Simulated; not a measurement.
**Geometry relaxation of C$_{2}$H$_{10}$AlN**

The run: geometry relaxation of C$_{2}$H$_{10}$AlN (Al(NHMe2)H3). Method and program: RKS r2SCAN-D4/def2-SVP.

The geometry: GFN2-xTB start. Figures and captions count atoms from 1; the log counts them from 0 in places.

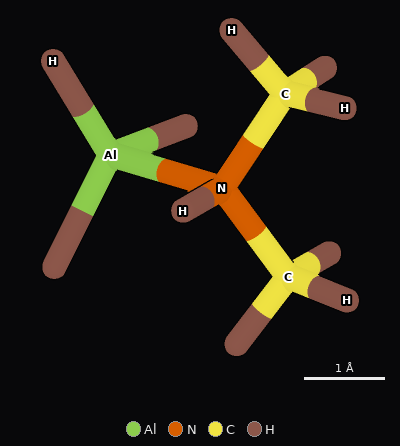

**Figure 1.** The structure as given in the input (stick view, seen at a tilt). Sticks mark near contacts.

**Input file**
```yaml
crystal:
  periodic: [false, false, false]
  atoms:
    - {symbol: Al, position_ang: [0.146330, 0.289950, -1.773180]}
    - {symbol: N, position_ang: [0.179890, 0.326050, 0.268580]}
    - {symbol: C, position_ang: [0.951320, -0.795780, 0.784930]}
    - {symbol: C, position_ang: [-1.183130, 0.346000, 0.780940]}
    - {symbol: H, position_ang: [0.641480, 1.190740, 0.550160]}
    - {symbol: H, position_ang: [1.953400, -0.760120, 0.359640]}
    - {symbol: H, position_ang: [0.477680, -1.720530, 0.456590]}
    - {symbol: H, position_ang: [1.013610, -0.789130, 1.877330]}
    - {symbol: H, position_ang: [-1.216660, 0.420400, 1.871860]}
    - {symbol: H, position_ang: [-1.712700, 1.188680, 0.338050]}
    - {symbol: H, position_ang: [-1.683500, -0.569250, 0.466220]}
    - {symbol: H, position_ang: [1.700740, 0.301650, -2.010150]}
    - {symbol: H, position_ang: [-0.642170, 1.634700, -1.984810]}
    - {symbol: H, position_ang: [-0.626280, -1.063340, -1.986150]}
basis:
  gaussian: {orbitals: def2-SVP}
hamiltonian: {xc: r2scan, dispersion: d4}
scf: {lower_state_search: "off"}
output: {orbitals: {seedname: orbitals}}
relax: {f_tol: 0.02, max_steps: 100}
```

Run on 4 threads of Arm Neoverse V2, 23 GiB of memory available, shared host.

Launch command:
```bash
dft run in.yaml --threads 4 --pin off --events-out ev --progress --plain --max-ram 3916MiB
```

**The program's output**
```
Functional definition: r2SCAN
  name "r2SCAN"
  cite "Furness, Kaplan, Ning, Perdew & Sun, J. Phys. Chem. Lett. 11, 8208 (2020) doi:10.1021/acs.jpclett.0c02405"
  cite "Furness, Kaplan, Ning, Perdew & Sun, J. Phys. Chem. Lett. 11, 9248 (2020) doi:10.1021/acs.jpclett.0c03077"
  parent r2scan
  parameter k0 = 0.174
  parameter k1 = 0.065
  parameter a1 = 4.9479
  exchange = r2scan_x(k0 = k0, k1 = k1, a1 = a1)
  correlation = r2scan_c
these checks for a lower state are left out or cut short: stability, starts, cluster_reference, orbital_swaps, neighbouring_geometries, increment
1261 factors; their error is unknown
mean field evaluation 1: about -10309.8721 eV, gradient 5.0e1 eV
mean field evaluation 2: about -10305.9952 eV, gradient 6.5e1 eV
mean field evaluation 4: about -10316.1706 eV, gradient 3.3e0 eV
mean field evaluation 8: about -10316.1270 eV, gradient 3.7e-2 eV
mean field evaluation 16: about -10316.1270 eV, gradient 1.3e-4 eV
mean field -10316.12700501 eV, -379.1106749119 hartree, gradient 4.7e-6 eV, S^2 0.000000; 0 other end points of the search recorded, 0 dependent functions left out
the calculation of the forces begins
reference -10316.12701742 eV, -379.1106753680 hartree; 21, 21 occupied and 89, 89 virtual orbitals, 1261 factors
relax step   1: F+E_penalty+E_count = -10316.19509137 eV  Δ(F+E_penalty+E_count) = +0.000e0 eV  max|allowed force component| = 4.710e-1 eV/Å  Δτ_max = 0.0000 Å  (16 SCF iters, accepted)
these checks for a lower state are left out or cut short: stability, starts, cluster_reference, orbital_swaps, neighbouring_geometries, increment
1261 factors; their error is unknown
mean field -10316.18763067 eV, -379.1129028640 hartree, gradient 1.8e-6 eV, S^2 0.000000; 0 other end points of the search recorded, 0 dependent functions left out
the calculation of the forces begins
reference -10316.18764321 eV, -379.1129033249 hartree; 21, 21 occupied and 89, 89 virtual orbitals, 1261 factors
relax step   2: F+E_penalty+E_count = -10316.25511565 eV  Δ(F+E_penalty+E_count) = -6.002e-2 eV  max|allowed force component| = 1.587e-1 eV/Å  Δτ_max = 0.1094 Å  (19 SCF iters, accepted)
these checks for a lower state are left out or cut short: stability, starts, cluster_reference, orbital_swaps, neighbouring_geometries, increment
1261 factors; their error is unknown
mean field evaluation 32: about -10316.1938 eV, gradient 2.4e-3 eV
mean field -10316.19377431 eV, -379.1131286388 hartree, gradient 1.8e-6 eV, S^2 0.000000; 0 other end points of the search recorded, 0 dependent functions left out
the calculation of the forces begins
reference -10316.19378683 eV, -379.1131290989 hartree; 21, 21 occupied and 89, 89 virtual orbitals, 1261 factors
relax step   3: F+E_penalty+E_count = -10316.26128222 eV  Δ(F+E_penalty+E_count) = -6.167e-3 eV  max|allowed force component| = 6.600e-2 eV/Å  Δτ_max = 0.0261 Å  (20 SCF iters, accepted)
these checks for a lower state are left out or cut short: stability, starts, cluster_reference, orbital_swaps, neighbouring_geometries, increment
1261 factors; their error is unknown
mean field -10316.19426127 eV, -379.1131465339 hartree, gradient 1.8e-6 eV, S^2 0.000000; 0 other end points of the search recorded, 0 dependent functions left out
the calculation of the forces begins
reference -10316.19427379 eV, -379.1131469940 hartree; 21, 21 occupied and 89, 89 virtual orbitals, 1261 factors
relax step   4: F+E_penalty+E_count = -10316.26174095 eV  Δ(F+E_penalty+E_count) = -4.587e-4 eV  max|allowed force component| = 1.958e-2 eV/Å  Δτ_max = 0.0102 Å  (20 SCF iters, accepted)
```

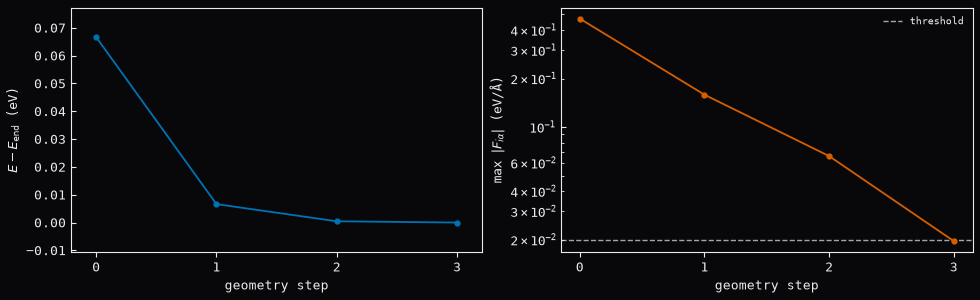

**Figure 2.** Progress of the relaxation, step by step (the first geometry is step 0 here and step 1 in the log).

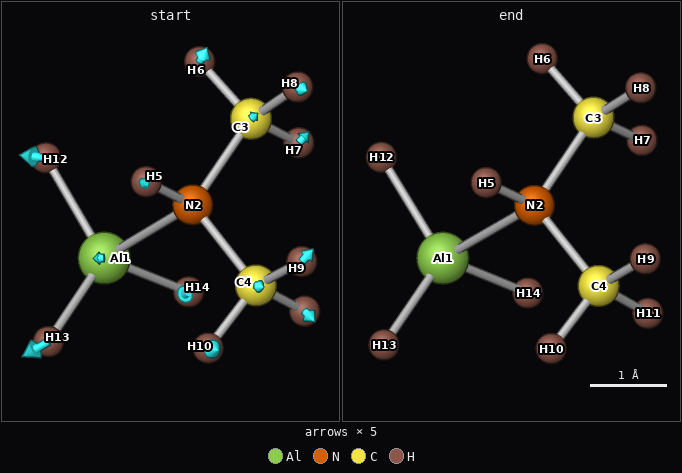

**Figure 3.** Before (left) and after (right) the relaxation, at one scale (ball-and-stick view, seen at a tilt). The teal arrows give the displacements, magnified 5 times. H13 moves most after the best rigid fit: 0.091 Å. By element the largest moves are H 0.091 Å, Al 0.033 Å, C 0.032 Å, N 0.016 Å. Among the contacts that change: Al1–H12 1.572 → 1.608 Å, Al1–N2 2.042 → 2.064 Å, N2–C3 1.456 → 1.474 Å, C3–H6 1.089 → 1.099 Å. Among the angles that change: Al1–N2–H5 107.4° → 104.9°, N2–Al1–H13 97.3° → 99.6°, N2–Al1–H12 97.7° → 99.9°. After 3 geometry steps the energy has fallen by 0.067 eV. Largest force component: 0.47 eV/Å at the start, 0.02 eV/Å at the end. (Atoms are counted from 1 in the order of the input.)

```
Total energy: -10316.26175347 eV, -379.1156268268 hartree
Atom 0 at     0.158911     0.306573    -1.798824 Å, force    -0.000658    -0.001771    -0.006184 eV/Å
Atom 1 at     0.170561     0.314113     0.264843 Å, force    -0.003093    -0.002502     0.007963 eV/Å
Atom 2 at     0.957286    -0.808414     0.806909 Å, force     0.014411    -0.015035     0.008474 eV/Å
Atom 3 at    -1.199518     0.345931     0.808160 Å, force    -0.019576     0.004725     0.007936 eV/Å
Atom 4 at     0.638510     1.188852     0.522156 Å, force    -0.000176    -0.000889    -0.006594 eV/Å
Atom 5 at     1.978641    -0.765997     0.404315 Å, force    -0.007534     0.004047     0.001806 eV/Å
Atom 6 at     0.495149    -1.751445     0.479351 Å, force     0.001174     0.006937    -0.000139 eV/Å
Atom 7 at     0.989579    -0.786719     1.909889 Å, force    -0.004128     0.002821    -0.007687 eV/Å
Atom 8 at    -1.198460     0.396209     1.910660 Å, force     0.004932    -0.002480    -0.007668 eV/Å
Atom 9 at    -1.734664     1.213199     0.397237 Å, force     0.009043    -0.003280     0.003767 eV/Å
Atom 10 at    -1.724265    -0.566876     0.489789 Å, force     0.004547     0.006077    -0.000037 eV/Å
Atom 11 at     1.741682     0.320010    -2.084095 Å, force    -0.005479     0.001298     0.001932 eV/Å
Atom 12 at    -0.648084     1.671755    -2.067845 Å, force     0.001719    -0.005538    -0.000446 eV/Å
Atom 13 at    -0.625318    -1.077170    -2.042535 Å, force     0.004816     0.005589    -0.003125 eV/Å
Dipole moment:    -0.008151    -0.024121     1.166030 e Å
Checks for a lower state left out: stability, starts, cluster_reference, orbital_swaps, neighbouring_geometries, increment
```

**Trajectory as extended XYZ (Å, eV, eV/Å), 4 frames, from step=1 to step=4**
```
14
Properties=species:S:1:pos:R:3:forces:R:3 step=1 energy=-10316.19509
Al    0.1463    0.2899   -1.7732    0.0936   0.1542   0.1680
N     0.1799    0.3261    0.2686    0.0288   0.0677  -0.0919
C     0.9513   -0.7958    0.7849    0.2058  -0.1105   0.0668
C    -1.1831    0.3460    0.7809   -0.2140   0.1067   0.0681
H     0.6415    1.1907    0.5502    0.1058   0.1987  -0.0734
H     1.9534   -0.7601    0.3596    0.3344  -0.0296  -0.0837
H     0.4777   -1.7205    0.4566   -0.1412  -0.3313  -0.0728
H     1.0136   -0.7891    1.8773   -0.0133  -0.0020   0.3272
H    -1.2167    0.4204    1.8719    0.0070  -0.0039   0.3345
H    -1.7127    1.1887    0.3381   -0.2128   0.2624  -0.0796
H    -1.6835   -0.5693    0.4662   -0.1923  -0.3021  -0.0682
H     1.7007    0.3016   -2.0101    0.4710  -0.0046  -0.2003
H    -0.6422    1.6347   -1.9848   -0.2454   0.3963  -0.1941
H    -0.6263   -1.0633   -1.9862   -0.2273  -0.4019  -0.1006
14
Properties=species:S:1:pos:R:3:forces:R:3 step=2 energy=-10316.25512
Al    0.1656    0.3186   -1.7853   -0.0210  -0.0237  -0.1429
N     0.1687    0.3096    0.2739    0.0813   0.1576  -0.0986
C     0.9532   -0.8089    0.8092    0.0929  -0.1294   0.0312
C    -1.1975    0.3415    0.8094   -0.1587   0.0086   0.0235
H     0.6353    1.1825    0.5339    0.0329   0.0630   0.0181
H     1.9673   -0.7757    0.3938    0.0769   0.0141  -0.0238
H     0.4856   -1.7494    0.4913   -0.0416  -0.0725  -0.0263
H     1.0031   -0.7875    1.9091   -0.0184   0.0208   0.0745
H    -1.2079    0.4107    1.9085    0.0312  -0.0033   0.0739
H    -1.7374    1.1946    0.3814   -0.0279   0.0705  -0.0198
H    -1.7152   -0.5765    0.5040   -0.0365  -0.0746  -0.0258
H     1.7364    0.3240   -2.1093    0.0611   0.0103   0.0612
H    -0.6399    1.6730   -2.0873   -0.0214   0.0520   0.0570
H    -0.6171   -1.0563   -2.0324   -0.0510  -0.0934  -0.0024
14
Properties=species:S:1:pos:R:3:forces:R:3 step=3 energy=-10316.26128
Al    0.1593    0.3077   -1.7944    0.0026   0.0047  -0.0349
N     0.1714    0.3151    0.2674    0.0101   0.0225  -0.0304
C     0.9573   -0.8080    0.8051    0.0377  -0.0547   0.0383
C    -1.1990    0.3457    0.8057   -0.0660   0.0024   0.0380
H     0.6388    1.1892    0.5274    0.0028   0.0052  -0.0105
H     1.9772   -0.7698    0.3986   -0.0071   0.0151  -0.0015
H     0.4924   -1.7504    0.4801   -0.0059   0.0049  -0.0043
H     0.9953   -0.7875    1.9078   -0.0080   0.0048   0.0000
H    -1.2027    0.4023    1.9078    0.0086  -0.0047  -0.0007
H    -1.7374    1.2081    0.3888    0.0188   0.0027   0.0016
H    -1.7207   -0.5700    0.4913    0.0070  -0.0007  -0.0039
H     1.7422    0.3200   -2.0842   -0.0171   0.0000   0.0071
H    -0.6473    1.6740   -2.0655    0.0068  -0.0164   0.0034
H    -0.6268   -1.0764   -2.0359    0.0098   0.0142  -0.0020
14
Properties=species:S:1:pos:R:3:forces:R:3 step=4 energy=-10316.26174
Al    0.1589    0.3066   -1.7988   -0.0007  -0.0018  -0.0062
N     0.1706    0.3141    0.2648   -0.0031  -0.0025   0.0080
C     0.9573   -0.8084    0.8069    0.0144  -0.0150   0.0085
C    -1.1995    0.3459    0.8082   -0.0196   0.0047   0.0079
H     0.6385    1.1889    0.5222   -0.0002  -0.0009  -0.0066
H     1.9786   -0.7660    0.4043   -0.0075   0.0040   0.0018
H     0.4951   -1.7514    0.4794    0.0012   0.0069  -0.0001
H     0.9896   -0.7867    1.9099   -0.0041   0.0028  -0.0077
H    -1.1985    0.3962    1.9107    0.0049  -0.0025  -0.0077
H    -1.7347    1.2132    0.3972    0.0090  -0.0033   0.0038
H    -1.7243   -0.5669    0.4898    0.0045   0.0061   0.0000
H     1.7417    0.3200   -2.0841   -0.0055   0.0013   0.0019
H    -0.6481    1.6718   -2.0678    0.0017  -0.0055  -0.0004
H    -0.6253   -1.0772   -2.0425    0.0048   0.0056  -0.0031
```

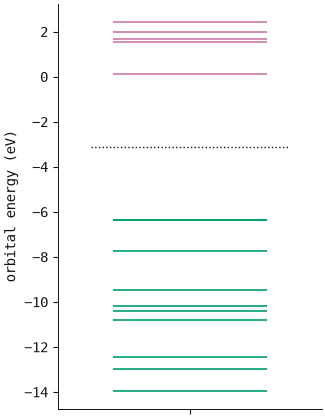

**Figure 4.** Orbital energies near the frontier; the dotted line parts filled from empty levels, and levels within 0.02 eV of each other stand side by side. Highest filled −6.35 eV, lowest empty 0.13 eV, 6.48 eV apart.

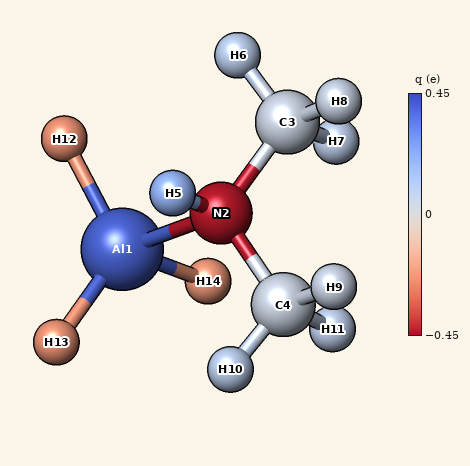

**Figure 5.** Mulliken charges, as the colour of each atom (ball-and-stick view, seen at a tilt; atoms are numbered from 1 in the order of the input; Mulliken charges depend strongly on the basis). By element: Al +0.40, N −0.43, C +0.04 and H −0.23 to +0.19 e.

**Results in brief**

```json
{"quantity": "outcome", "value": "converged"}
{"quantity": "total energy", "value": "−10316.2618 eV"}
{"quantity": "mean-field energy", "value": "−10316.1943 eV"}
{"quantity": "dispersion energy", "value": "−0.0675 eV"}
{"quantity": "HOMO", "value": "−6.35 eV"}
{"quantity": "LUMO", "value": "0.13 eV"}
{"quantity": "largest force (length of the vector) at the end", "value": "0.022 eV/Å"}
{"quantity": "dipole moment", "value": "5.60 D"}
{"quantity": "wall time", "value": "5.5 s (CPU time 19 s)"}
{"quantity": "peak memory", "value": "0.15 GiB"}
```
